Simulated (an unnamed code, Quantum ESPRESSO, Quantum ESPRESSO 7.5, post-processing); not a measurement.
# Charging Ni(111), 5 layers

How does the Fermi level of Ni(111), 5 layers move as charge is added against a counter-electrode?

Main program and level: Quantum ESPRESSO 7.5; plane-wave DFT, PBEsol, GBRV ultrasoft pseudopotentials (geometry by the unnamed code with PAW datasets; geometry under PBE).

**What experiment says.**

For Ni (clean (111) face), “Anisotropic work function of elemental crystals” (2019, arxiv:1902.07811) quotes earlier work: work function (clean (111) face) 5.36 eV.

This is a report of a sequence of runs, with most program output left out.

## 1. The starting structure

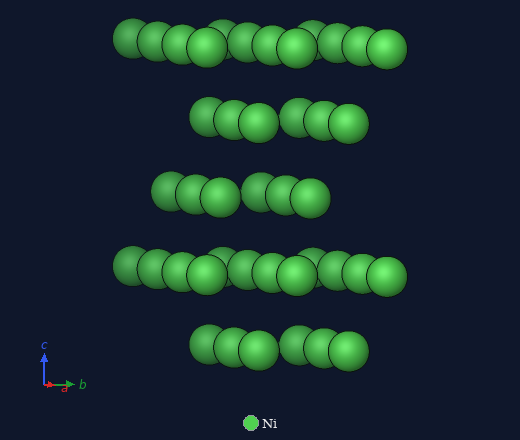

The cell as given, from the side, with the c axis up (nickel green). 3×2×1 cells are drawn. Some periodic images of atoms are drawn too.

The cell holds 5 atoms: 5 Ni. Its edges and angles: a = 2.489 Å, b = 2.489 Å, c = 23.129 Å, α = 90.0°, β = 90.0°, γ = 60.0°. It derives from Ni. Vacuum lies along c.

## 2. Relaxation with the unnamed code

A relaxation in the unnamed code fixes the structure of this slab for the runs on it.

input.yaml

```yaml
crystal:
  lattice:
    - [2.4890158698, 0.0, 0.0]
    - [1.2445079349, 2.1555509736, 0.0]
    - [0.0, 0.0, 23.1290917902]
  atoms:
    - { symbol: Ni, position: [0.6666666667, 0.6666666667, 0.3242669478], spin: 0.7 }
    - { symbol: Ni, position: [0.0, 0.0, 0.4121334739], spin: 0.7 }
    - { symbol: Ni, position: [0.3333333333, 0.3333333333, 0.5], spin: 0.7 }
    - { symbol: Ni, position: [0.6666666667, 0.6666666667, 0.5878665261], spin: 0.7 }
    - { symbol: Ni, position: [0.0, 0.0, 0.6757330522], spin: 0.7 }
magnetization:
  spin_polarized: true
kpoints:
  mp_grid: { grid: [12, 12, 1] }
hamiltonian:
  xc: pbe
scf:
  occupations: { method: fermi_dirac, width: 0.1 }
  convergence: { dr2_threshold: 1.0e-08 }
efield:
  axis: 3
  dipole_correction: true
  ramp_position: 0.97
  ramp_width: 0.04
relax:
  f_tol: 0.01
  constraints: [{ sites: [0, 1, 2] }]
output:
  write_potential: true
  write_density: true
  volumetric_format: npy
```

Command:

```sh
> dft run input.yaml --threads 8 --pin off --max-ram 16384MiB --backend cpu --events-out ev --progress --plain --runs-dir out
```

Elapsed: 28 s, on 8 threads of Intel Xeon Platinum 8259CL at 2.50GHz (Skylake/Cascade Lake), shared host; peak memory 0.78 GiB; 2.9 min of CPU time.

Relaxation path:

| step | energy less that of the first step (eV) | largest force component (eV/Å) |
| --- | --- | --- |
| 1 | 0.0000 | 0.1500 |
| 2 | -0.0014 | 0.0897 |
| 3 | -0.0021 | 0.0029 |

Forces are held to the 6 operations that the run works with; a distortion that breaks them can't arise in this run.

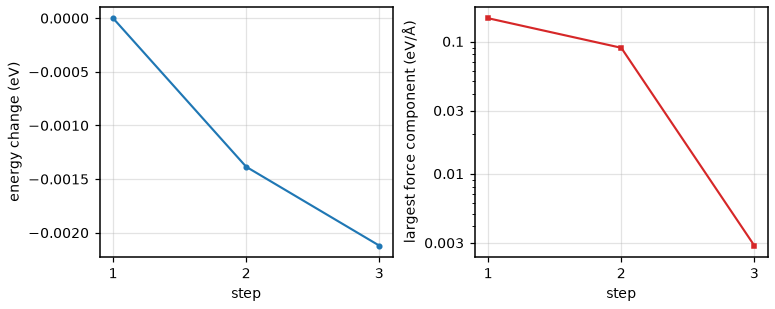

Energy and largest force along the relaxation.

The atoms that moved most (Å):

| atom | dx | dy | dz | length |
| --- | --- | --- | --- | --- |
| Ni5 | 0.000 | 0.000 | -0.029 | 0.029 |

Final coordinates:

```xyz
5
Lattice="2.4890 0.0000 0.0000 1.2445 2.1556 0.0000 0.0000 0.0000 23.1291" Properties=species:S:1:pos:R:3
Ni    2.4890    1.4370    7.5000
Ni    0.0000    0.0000    9.5323
Ni    1.2445    0.7185   11.5645
Ni    2.4890    1.4370   13.5959
Ni    0.0000    0.0000   15.6000
```

 Held were the atoms numbered 1, 2 and 3; the forces quoted are those on the free ones.

Numbers from this step:

* free energy: -29197.4492 eV
* energy at zero smearing: -29197.3077 eV
* smearing term TS: 0.2829 eV
* Fermi energy: 5.190 eV
* magnetization: 3.378 μB
* absolute magnetization: 3.868 μB
* site moments: 0.7226, 0.7254, 0.6839, 0.7260, 0.7242 μB
* symmetry operations: 6
* work function of the upper face: 5.051 eV
* work function of the lower face: 5.060 eV
* dipole along the normal: 2.59e-4 e·Å

## 3. Self-consistent run, with startingpot = atomic

A first try, with the settings that serve most slabs.

Level of this step: plane-wave DFT, PBEsol, GBRV ultrasoft pseudopotentials (Quantum ESPRESSO 7.5).

q0.try.in

```
&control
  prefix = 'q0'
  outdir = './out'
  pseudo_dir = './pseudo'
  calculation = 'scf'
  tprnfor = .true.
/
&system
  ibrav = 0
  nat = 5
  ntyp = 1
  ecutwfc = 40
  ecutrho = 200
  occupations = 'smearing'
  smearing = 'mv'
  degauss = 0.02
  assume_isolated = 'esm'
  esm_bc = 'bc3'
  tot_charge = -0.0161
  nspin = 2
  starting_magnetization(1) = 0.12
/
&electrons
  conv_thr = 1e-08
  mixing_beta = 0.4
  electron_maxstep = 120
  mixing_mode = 'local-TF'
/
ATOMIC_SPECIES
  Ni  58.6934  ni_pbesol_v1.4.uspp.F.UPF
CELL_PARAMETERS angstrom
  2.48901586975992 0.00000000000000 0.00000000000000
  1.24450793487996 2.15555097363471 0.00000000000000
  0.00000000000000 0.00000000000000 23.12909179020000
ATOMIC_POSITIONS crystal
  Ni  0.666666666667 0.666666666667 -0.110250614693
  Ni  0.000000000000 0.000000000000 -0.022384088593
  Ni  0.333333333333 0.333333333333 0.065482437507
  Ni  0.666666666667 0.666666666667 0.153310436411
  Ni  -0.000000000000 0.000000000000 0.239957393810
K_POINTS automatic
  12 12 1 0 0 0
```

Command:

```sh
> OMP_NUM_THREADS=1 mpirun -n 8 pw.x -nk 8 -in q0.try.in > q0.try.out
```

The run ended without convergence. The estimated SCF accuracy went from 746 Ry in the first cycle kept to 7.9e-07 Ry at best and 7.9e-07 Ry in the last.

From atomic densities this run did not converge under open boundaries; a start from the density of a periodic run is one way round.

## 4. SCF with pw.x

A plain periodic run, loosely converged, makes a sound starting density. Its levels are not used.

q0.pre.in, as its differences from the input of step 3:

```diff
@@ -1,3 +1,3 @@
 &control
-  prefix = 'q0'
+  prefix = 'q0.pre'
   outdir = './out'
@@ -16,5 +16,2 @@
   degauss = 0.02
-  assume_isolated = 'esm'
-  esm_bc = 'bc3'
-  tot_charge = -0.0161
   nspin = 2
@@ -23,3 +20,3 @@
 &electrons
-  conv_thr = 1e-08
+  conv_thr = 1e-05
   mixing_beta = 0.4
```

Command:

```sh
> OMP_NUM_THREADS=1 mpirun -n 8 pw.x -nk 8 -in q0.pre.in > q0.pre.out
```

Numbers from this step:

| Item | Value |
| --- | --- |
| free energy | -23337.9474 eV |
| Fermi energy | 4.924 eV |
| magnetization | 3.59 μB |
| absolute magnetization | 4.13 μB |
| site moments | 0.7725, 0.7728, 0.7313, 0.7722, 0.7724 μB |

## 5. SCF with pw.x: charge -0.0161 e

The run with open boundaries is repeated, now from the density of the periodic run.

ESM with bc3 puts vacuum below and a metal electrode at the cell's upper end, z = c/2, which holds the counter charge and sets the zero of potential. tot_charge counts missing electrons, so a negative value adds electrons. The energies and forces that the log prints for charged cells are not used here.

q0.in, as its differences from the input of step 4:

```diff
@@ -1,3 +1,3 @@
 &control
-  prefix = 'q0.pre'
+  prefix = 'q0'
   outdir = './out'
@@ -16,2 +16,5 @@
   degauss = 0.02
+  assume_isolated = 'esm'
+  esm_bc = 'bc3'
+  tot_charge = -0.0161
   nspin = 2
@@ -20,3 +23,3 @@
 &electrons
-  conv_thr = 1e-05
+  conv_thr = 1e-08
   mixing_beta = 0.4
@@ -24,2 +27,3 @@
   mixing_mode = 'local-TF'
+  startingpot = 'file'
 /
```

Command:

```sh
> cp -r out/q0.pre.save out/q0.save
> OMP_NUM_THREADS=1 mpirun -n 8 pw.x -nk 8 -in q0.in > q0.out
```

Read from the output:

| Item | Value |
| --- | --- |
| Fermi energy | -2.801 eV |
| magnetization | 3.58 μB |
| site moments | 0.7713, 0.773, 0.7306, 0.7706, 0.7673 μB |
| vacuum line at the lower end of the cell, over the Fermi level | 5.176 eV |
| slope of the potential above | -0.5429 eV/Å |
| vacuum line at the upper end of the cell, over the Fermi level | 2.801 eV |

The potential energy, planar mean oscillates, so the rows of the table below give means over windows of 2.02 Å about each position, cut where the curve ends. Its maxima inside the range that stand out by 2 % of the span (Å: eV): -1.5: -0.0861, 0.5: -0.177, 2.5: -0.160, 4.5: -0.338, 7.8: 4.67. Its minima: -2.5: -25.2, -0.5: -25.0, 1.5: -25.3, 3.6: -25.2, 5.5: -25.2.

Electrostatic potential energy of an electron; zero at the Fermi level. Table of potential energy, planar mean by z; means over each step:

| z (Å) | potential energy, planar mean (eV) |
| --- | --- |
| -10.55 | 5.18 |
| -8.53 | 5.18 |
| -6.51 | 5.17 |
| -4.49 | 4.39 |
| -2.47 | -10.7 |
| -0.45 | -10.9 |
| 1.57 | -10.9 |
| 3.59 | -10.9 |
| 5.61 | -10.5 |
| 7.63 | 4.30 |
| 9.65 | 3.84 |

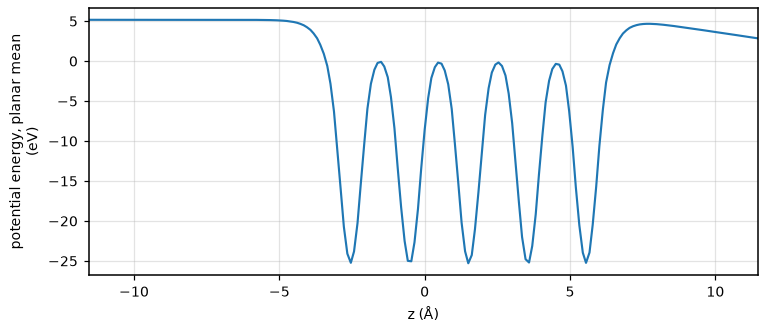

Potential energy, planar mean against z.

The run needed 32 iterations to bring the estimated error under 1e-08 Ry. The cell keeps a moment of 3.6 μB.

Inside the slab this potential holds the local part of the pseudopotentials, which can be repulsive at the nuclei; only its value in the vacuum has a meaning of its own.

Gauss's law asks for a slope of 180.95 q/A = -0.543 eV/Å in the gap; the run gives -0.543.

## 6. SCF with pw.x: charge -0.008 e

The charge is stepped; where the run before has converged, its density is the start.

q1.in, as its differences from the input of step 5:

```diff
@@ -1,3 +1,3 @@
 &control
-  prefix = 'q0'
+  prefix = 'q1'
   outdir = './out'
@@ -18,3 +18,3 @@
   esm_bc = 'bc3'
-  tot_charge = -0.0161
+  tot_charge = -0.008
   nspin = 2
```

Command:

```sh
> cp -r out/q0.save out/q1.save
> OMP_NUM_THREADS=1 mpirun -n 8 pw.x -nk 8 -in q1.in > q1.out
```

Read from the output:

* Fermi energy: -3.984 eV
* site moments: 0.7716, 0.7731, 0.7308, 0.7716, 0.7696 μB
* vacuum line at the lower end of the cell, over the Fermi level: 5.170 eV
* slope of the potential above: -0.2697 eV/Å
* vacuum line at the upper end of the cell, over the Fermi level: 3.984 eV

The electrode's potential over the Fermi level goes from 2.801 to 3.984 eV, the far face's from 5.176 to 5.170 eV.

## 7. SCF with pw.x

q2.in, as its differences from the input of step 6:

```diff
@@ -1,3 +1,3 @@
 &control
-  prefix = 'q1'
+  prefix = 'q2'
   outdir = './out'
@@ -18,3 +18,3 @@
   esm_bc = 'bc3'
-  tot_charge = -0.008
+  tot_charge = 0.0
   nspin = 2
```

Command:

```sh
> cp -r out/q1.save out/q2.save
> OMP_NUM_THREADS=1 mpirun -n 8 pw.x -nk 8 -in q2.in > q2.out
```

Read from the output:

- Fermi energy: -5.168 eV
- magnetization: 3.59 μB
- site moments: 0.7718, 0.7733, 0.7311, 0.7728, 0.7722 μB
- vacuum line at the lower end of the cell, over the Fermi level: 5.181 eV
- slope of the potential above: 1.63e-4 eV/Å
- vacuum line at the upper end of the cell, over the Fermi level: 5.168 eV

The run needed 29 iterations to bring the estimated error under 1e-08 Ry. The cell keeps a moment of 3.6 μB.

The electrode's potential over the Fermi level goes from 3.984 to 5.168 eV, the far face's from 5.170 to 5.181 eV.

## 8. SCF with pw.x: charge 0.008 e

q3.in, as its differences from the input of step 7:

```diff
@@ -1,3 +1,3 @@
 &control
-  prefix = 'q2'
+  prefix = 'q3'
   outdir = './out'
@@ -18,3 +18,3 @@
   esm_bc = 'bc3'
-  tot_charge = 0.0
+  tot_charge = 0.008
   nspin = 2
```

Command:

```sh
> cp -r out/q2.save out/q3.save
> OMP_NUM_THREADS=1 mpirun -n 8 pw.x -nk 8 -in q3.in > q3.out
```

This step gave:

```
Fermi energy                                                   : -6.366 eV
absolute magnetization                                         : 4.14 μB
site moments                                                   : 0.7722, 0.7734, 0.7312, 0.7739, 0.7749 μB
vacuum line at the lower end of the cell, over the Fermi level : 5.187 eV
slope of the potential above                                   : 0.2701 eV/Å
vacuum line at the upper end of the cell, over the Fermi level : 6.366 eV
```

The electrode's potential over the Fermi level goes from 5.168 to 6.366 eV, the far face's from 5.181 to 5.187 eV.

## 9. SCF with pw.x: charge 0.0161 e

q4.in, as its differences from the input of step 8:

```diff
@@ -1,3 +1,3 @@
 &control
-  prefix = 'q3'
+  prefix = 'q4'
   outdir = './out'
@@ -18,3 +18,3 @@
   esm_bc = 'bc3'
-  tot_charge = 0.008
+  tot_charge = 0.0161
   nspin = 2
```

Command:

```sh
> cp -r out/q3.save out/q4.save
> OMP_NUM_THREADS=1 mpirun -n 8 pw.x -nk 8 -in q4.in > q4.out
```

Numbers from this step:

```
Fermi energy                                                   : -7.592 eV
magnetization                                                  : 3.6 μB
site moments                                                   : 0.7726, 0.7736, 0.7314, 0.7751, 0.7777 μB
vacuum line at the lower end of the cell, over the Fermi level : 5.180 eV
slope of the potential above                                   : 0.5434 eV/Å
vacuum line at the upper end of the cell, over the Fermi level : 7.592 eV
```

The electrode's potential over the Fermi level goes from 6.366 to 7.592 eV, the far face's from 5.187 to 5.180 eV.

## 10. Self-consistent run: charge 0.0322 e

q5.in, as its differences from the input of step 9:

```diff
@@ -1,3 +1,3 @@
 &control
-  prefix = 'q4'
+  prefix = 'q5'
   outdir = './out'
@@ -18,3 +18,3 @@
   esm_bc = 'bc3'
-  tot_charge = 0.0161
+  tot_charge = 0.0322
   nspin = 2
```

Command:

```sh
> cp -r out/q4.save out/q5.save
> OMP_NUM_THREADS=1 mpirun -n 8 pw.x -nk 8 -in q5.in > q5.out
```

This step gave:

* Fermi energy: -10.06 eV
* magnetization: 3.61 μB
* absolute magnetization: 4.15 μB
* site moments: 0.7735, 0.7741, 0.7319, 0.7775, 0.7839 μB
* vacuum line at the lower end of the cell, over the Fermi level: 5.191 eV
* slope of the potential above: 1.087 eV/Å
* vacuum line at the upper end of the cell, over the Fermi level: 10.06 eV

The electrode's potential over the Fermi level goes from 7.592 to 10.058 eV, the far face's from 5.180 to 5.191 eV.

Gauss's law asks for a slope of 180.95 q/A = 1.086 eV/Å in the gap; the run gives 1.087.

Each curve counts from the Fermi level of its own run.

The potential energy (potential at -0.0161 e) oscillates, so the rows of the table below give means over windows of 2.02 Å about each position, cut where the curve ends. Its maxima inside the range that stand out by 2 % of the span (Å: eV): -1.5: -0.0861, 0.5: -0.177, 2.5: -0.160, 4.5: -0.338, 7.8: 4.67. Its minima: -2.5: -25.2, -0.5: -25.0, 1.5: -25.3, 3.6: -25.2, 5.5: -25.2.

The runs together. Table of potential energy by z; means over each step:

| z (Å) | potential at -0.0161 e (eV) | potential at -0.008 e (eV) | potential at 0 e (eV) | potential at 0.008 e (eV) | potential at 0.0161 e (eV) | potential at 0.0322 e (eV) |
| --- | --- | --- | --- | --- | --- | --- |
| -10.55 | 5.18 | 5.17 | 5.18 | 5.19 | 5.18 | 5.19 |
| -8.53 | 5.18 | 5.17 | 5.18 | 5.19 | 5.18 | 5.19 |
| -6.51 | 5.17 | 5.17 | 5.18 | 5.18 | 5.18 | 5.19 |
| -4.49 | 4.39 | 4.39 | 4.40 | 4.40 | 4.40 | 4.41 |
| -2.47 | -10.7 | -10.7 | -10.7 | -10.7 | -10.7 | -10.7 |
| -0.45 | -10.9 | -10.9 | -10.9 | -10.9 | -10.9 | -10.9 |
| 1.57 | -10.9 | -10.9 | -10.9 | -10.9 | -10.9 | -10.9 |
| 3.59 | -10.9 | -10.9 | -10.9 | -10.9 | -10.9 | -10.9 |
| 5.61 | -10.5 | -10.6 | -10.6 | -10.6 | -10.6 | -10.6 |
| 7.63 | 4.30 | 4.46 | 4.62 | 4.80 | 4.99 | 5.38 |
| 9.65 | 3.84 | 4.50 | 5.16 | 5.85 | 6.55 | 7.98 |

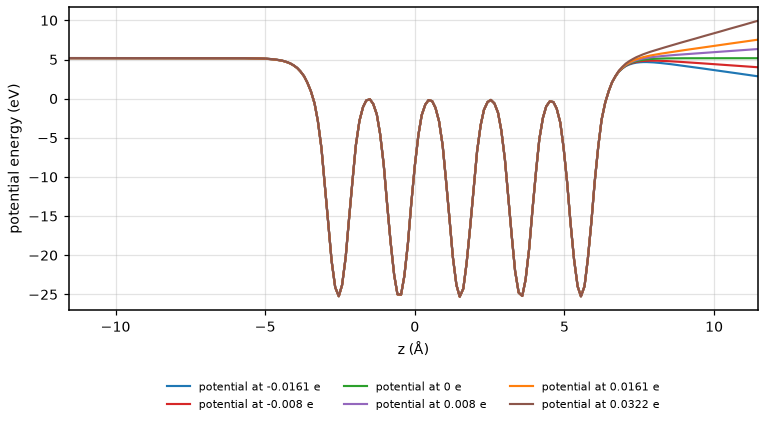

Potential energy, plotted against z.

## 11. Potential against charge, and the capacitance

Numbers from this step:

* mean capacitance (straight-line fit): 1.987 μF/cm²
* effective gap ε₀/C: 4.457 Å

Table of electrode's potential less the Fermi level by charge of the slab:

| charge of the slab (1e13 e/cm²) | electrode's potential less the Fermi level (eV) |
| --- | --- |
| -3.00 | 2.80 |
| -1.49 | 3.98 |
| 0.00 | 5.17 |
| 1.49 | 6.37 |
| 3.00 | 7.59 |
| 6.00 | 10.1 |

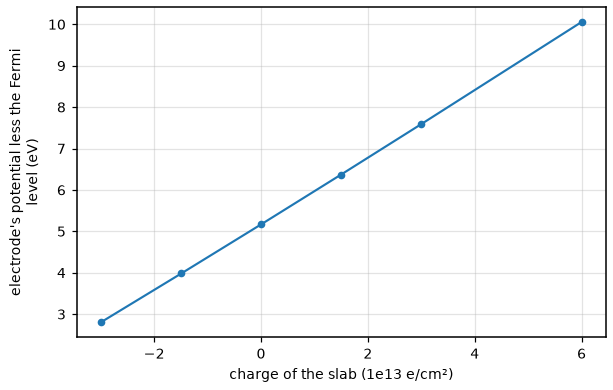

Electrode's potential less the Fermi level, plotted against charge of the slab.

The differential capacitance by charge of the slab:

| charge of the slab (1e13 e/cm²) | differential capacitance (μF/cm²) |
| --- | --- |
| -2.25 | 2.04 |
| -0.75 | 2.02 |
| 0.75 | 1.99 |
| 2.25 | 1.97 |
| 4.50 | 1.95 |

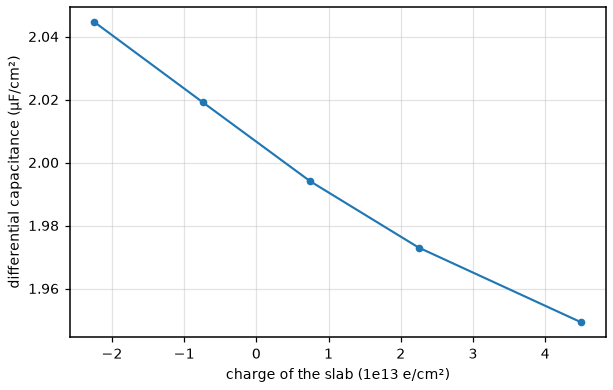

Differential capacitance, plotted against charge of the slab.

## 12. Self-consistent run: constant Fermi level -3.0 eV

GC-SCF turns the question round: the Fermi level is set (gcscf_mu, against the electrode) and the charge is found.

mu0.in, as its differences from the input of step 10:

```diff
@@ -1,3 +1,3 @@
 &control
-  prefix = 'q5'
+  prefix = 'mu0'
   outdir = './out'
@@ -18,12 +18,16 @@
   esm_bc = 'bc3'
-  tot_charge = 0.0322
+  lgcscf = .true.
+  gcscf_mu = -3.0
   nspin = 2
   starting_magnetization(1) = 0.12
+  gcscf_conv_thr = 0.001
 /
 &electrons
-  conv_thr = 1e-08
-  mixing_beta = 0.4
-  electron_maxstep = 120
-  mixing_mode = 'local-TF'
-  startingpot = 'file'
+  conv_thr = 1e-09
+  mixing_beta = 0.2
+  electron_maxstep = 160
+  mixing_mode = 'TF'
+  diagonalization = 'rmm-davidson'
+  diago_rmm_conv = .false.
+  diago_full_acc = .true.
 /
```

Command:

```sh
> OMP_NUM_THREADS=1 mpirun -n 8 pw.x -nk 8 -in mu0.in > mu0.out
```

The run ended with an error.

## 13. SCF with pw.x: constant Fermi level -6.0 eV

mu1.in, as its differences from the input of step 12:

```diff
@@ -1,3 +1,3 @@
 &control
-  prefix = 'mu0'
+  prefix = 'mu1'
   outdir = './out'
@@ -19,3 +19,3 @@
   lgcscf = .true.
-  gcscf_mu = -3.0
+  gcscf_mu = -6.0
   nspin = 2
```

Command:

```sh
> OMP_NUM_THREADS=1 mpirun -n 8 pw.x -nk 8 -in mu1.in > mu1.out
```

The run ended with an error.

(Continued in part 2 of 2.)

[Logs are printed without paths, hosts, clocks, repeated set-up lines and the standing remarks that a program may print on its own settings, such as how far it seeks lower states.]

[Hosts, paths, dates, database ids (printed as entryN), source tags and the programs' standing remarks are cut or masked in the printed files.]

[Maps of the electrostatic potential energy from the unnamed code leave out the sawtooth potential of an applied field or a dipole correction, so their vacuum need not be flat; planar profiles and work functions include it.]
